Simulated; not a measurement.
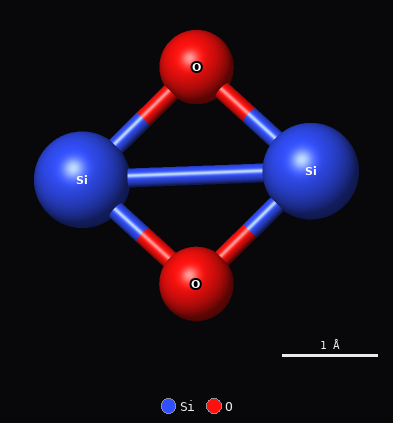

The structure (ball-and-stick view, seen at a tilt). Bond lengths as drawn: O–Si 1.69 Å and Si–Si 2.44 Å.

Single-point calculation, with input and output: Si2O2

System: Si2O2, multiplicity 5.
Method: UHF, mp2/aug-cc-pVDZ.

Some settings of this run were made unusual or wrong on purpose. The geometry comes from this level: PBE0-D4/def2-TZVP.

### The input
```yaml
crystal:
  periodic: [false, false, false]
  atoms:
    - {symbol: Si, position_ang: [1.173285, 0.162932, 0.292886]}
    - {symbol: Si, position_ang: [-1.173206, -0.163003, -0.293136]}
    - {symbol: O, position_ang: [0.075144, -1.123649, 0.324395]}
    - {symbol: O, position_ang: [-0.075222, 1.123730, -0.324145]}
basis:
  gaussian: {orbitals: aug-cc-pVDZ, final_grid: {core_spheres: 20, valence_spheres: 16, degree: 47}}
magnetization: {spin_polarized: true, initial_magnetization: 4}
hamiltonian: {xc: {name: HF}}
correlation: {method: mp2}
scf: {omitted_lower_state_checks: [starts]}
output: {forces: true}
```

Launch command:
```bash
dft run in.yaml --threads 4 --pin off --events-out ev --progress --plain --max-ram 3916MiB
```

### Output
```
Functional definition: HF
  name "HF"
  cite "Fock, Z. Phys. 61, 126 (1930) doi:10.1007/BF01340294"
  parent pbe
  exchange = exact_x
  correlation = 0
these checks for a lower state are left out or cut short: starts
998 factors; integrals over basis functions are off by at most 3.2e-4 eV
mean field evaluation 1: about -19790.7210 eV, gradient 3.4e1 eV
mean field evaluation 2: about -19790.7236 eV, gradient 3.4e1 eV
mean field evaluation 4: about -19796.6638 eV, gradient 4.1e0 eV
mean field evaluation 8: about -19796.9616 eV, gradient 2.2e-1 eV
mean field -19796.96256644 eV, -727.5249554535 hartree, gradient 1.2e-6 eV, S^2 6.008045; 0 other end points of the search recorded, 0 dependent functions left out
12 core orbitals not correlated: weight in the atoms' cores, before any rotation towards them, 1.000 or more for the frozen orbitals, at most 0.000 for the correlated occupied ones
reference -19796.96256644 eV, -727.5249554535 hartree; 12, 8 occupied and 76, 80 virtual orbitals, 998 factors
second order -13.43957338 eV of doubles, -0.00000000 eV of singles
the calculation of the forces begins
Total energy: -19810.40213982 eV, -728.0188506656 hartree
Atom 0 at     1.173285     0.162932     0.292886 Å, force     1.262246     0.177240     0.314530 eV/Å
Atom 1 at    -1.173206    -0.163003    -0.293136 Å, force    -1.262480    -0.176953    -0.315063 eV/Å
Atom 2 at     0.075144    -1.123649     0.324395 Å, force     0.203518    -3.067489     0.884905 eV/Å
Atom 3 at    -0.075222     1.123730    -0.324145 Å, force    -0.203283     3.067202    -0.884371 eV/Å
Dipole moment:     0.000028    -0.000022    -0.000031 e Å
Checks for a lower state left out: starts
```

### What the run reported

| quantity | value |
| --- | --- |
| outcome | converged |
| total energy | −19810.4021 eV |
| mean-field energy | −19796.9626 eV |
| ⟨S²⟩ | 6.008 |
| SCF solution under orbital rotations | stable |
| largest force (length of the vector) | 3.199 eV/Å |
| dipole moment | 0.00 D |
| hardware | 4 threads of Arm Neoverse V1, 23 GiB of memory available, shared host |
| wall time | 2 s (CPU time 7.3 s) |
| peak memory | 0.29 GiB |

The input was spoiled on purpose: spin. The run converged all the same; its numbers are those of the faulty input and shouldn't be used.
